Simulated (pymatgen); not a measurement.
# X-ray and neutron powder patterns of Sc₂InNi₂

Sc₂InNi₂, tetragonal, space group P4/mbm (No. 127), with a = 7.136 Å and c = 3.330 Å (computed by DFT). Both patterns were computed from this one structure by kinematic theory, for X-rays of 0.3542 Å and neutrons of 1.1545 Å (nuclear scattering alone). The axis Q = 4π sin θ/λ doesn’t depend on the wavelength, so lines of the same planes stand at the same place.

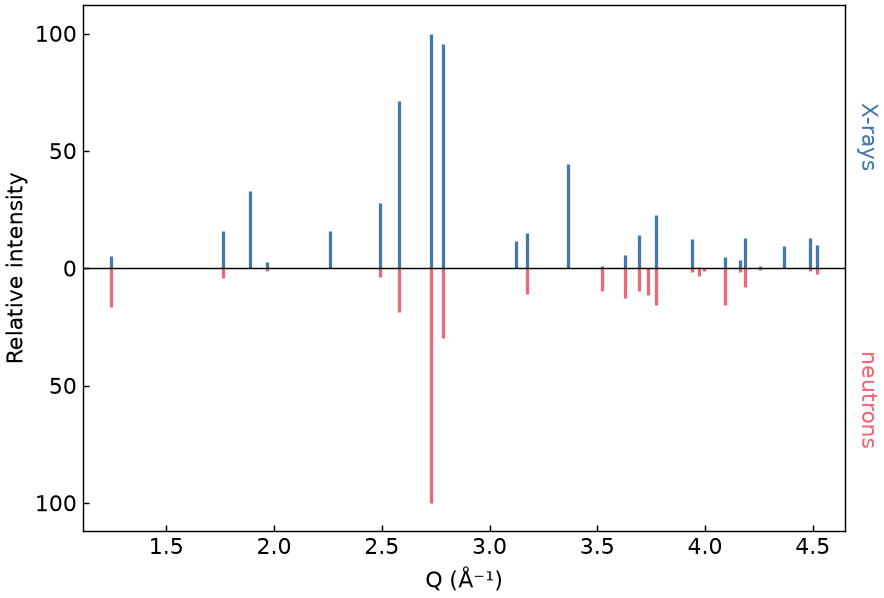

(211), at d = 2.304 Å, is the strongest line with both in the range shown. (310) goes from 96 % with X-rays to 30 % with neutrons. X-rays scatter from electrons, so In with 49 of them outweighs Sc with 21, and the atoms' scattering falls off towards high Q. Neutrons scatter from nuclei, without such a fall-off, and with scattering lengths that have nothing to do with the number of electrons: 4.1 fm for In, 10.3 fm for Ni and 12.3 fm for Sc. Both patterns are scaled to their strongest line in the range shown; lines under about 0.5 % are missing. The structure is taken as given: this run doesn't tell whether it is the form that the compound takes at room conditions.

Run times and hardware (pymatgen, Sc2InNi2), all on 1 thread of Arm Neoverse V2, shared host:

| run | wall time |
| --- | --- |
| X-ray powder pattern | 1.2 s |
| neutron powder pattern | 1.2 s |
